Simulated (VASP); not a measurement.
# Bands of SnS along high-symmetry lines, by element

SnS, cubic, space group Fm3̄m (No. 225), a = 5.800 Å. Computed with r²SCAN and spin–orbit coupling in VASP (a plane-wave cutoff of 350 eV and 6 × 6 × 6 k-points). The size of the dots shows how much of each state lies on each element, as shares of the weight projected on atoms.

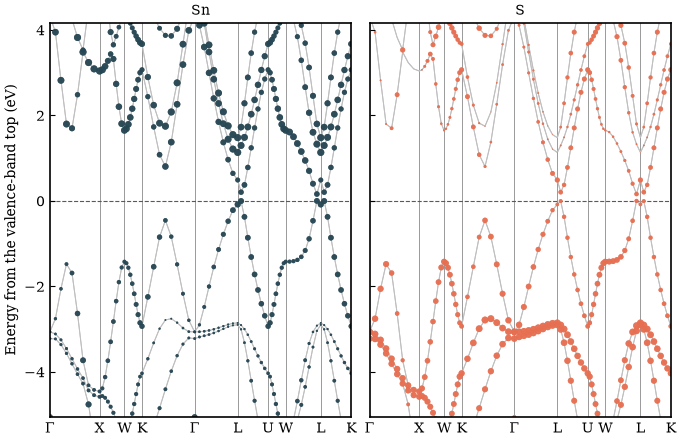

At the valence-band top, between L and W (about 11 % of the way from L), 66 % of the weight lies on Sn and 34 % on S. At the conduction-band bottom, between L and W (about 11 % of the way from L), 61 % of the weight lies on Sn and 39 % on S. Both band edges lie between L and W (about 11 % of the way from L) on this path. The gap is 0.16 eV and direct on this path, to within 0.01 eV. Another maximum, between L and U (about 11 % of the way from L), lies only 3 meV lower.

Cost of the run (VASP, SCF and bands, r2SCAN, spin-orbit, SnS, 2 atoms, k-mesh 6×6×6, cutoff 350 eV): 6.6 min of wall time on 4 MPI ranks of AMD EPYC 7R43 (Zen 3), shared host.
